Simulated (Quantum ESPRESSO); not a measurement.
# X-ray absorption near the K edge of Mg

Mg in the cubic space group Im3̄m, a = 2.953 Å. The nearest neighbours of the Mg atom in question are 14 Mg at 2.56 to 2.95 Å. The Mg K edge was computed with LDA in Quantum ESPRESSO's XSpectra, from dipole transitions into the empty bands. One of the 15 atoms of the repeated cell carries a core hole, and the excited electron sits in the lowest empty state. The lines are broadened by a Lorentzian of 0.4 eV half width that widens to 1.75 eV at 25 eV.

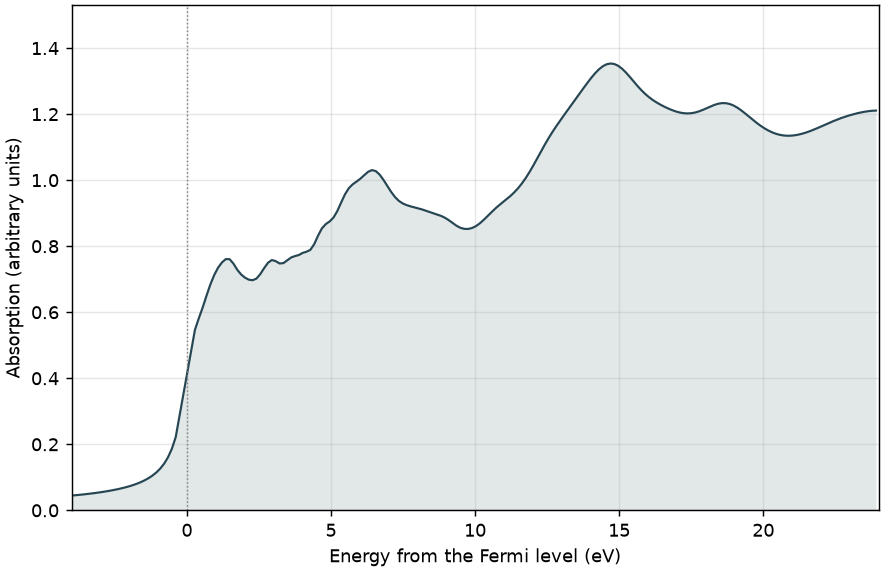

## Questions

1. At what energy does the curve first reach half of its greatest height?
2. At what energy does the absorption peak in the range shown?

## Answers

1. At about 0.8 eV.
2. 14.7 eV above the Fermi level.

The holes repeat every 6.4 Å, close enough that they may still act on each other. This is not the usual form of Mg, which has the space group P6₃/mmc.

Measured cost of the runs behind these results (LDA, Mg, cutoff 40 Ry), all on 4 MPI ranks of Arm Neoverse V1, shared host:

| program | run | atoms | k-mesh | core hole | wall time |
| --- | --- | --- | --- | --- | --- |
| Quantum ESPRESSO's pw.x | SCF | 1 | 13×13×13 | – | 1.3 s |
| Quantum ESPRESSO's pw.x | SCF | 15 | 6×6×6 | XCH | 38 s |
| Quantum ESPRESSO's xspectra.x | absorption spectrum | 15 | 6×6×6 | XCH | 8.4 min |

Each time is that of one step. Some steps read the files of earlier runs, which need not all be listed here.

[This study's Quantum ESPRESSO runs used version 7.5.]
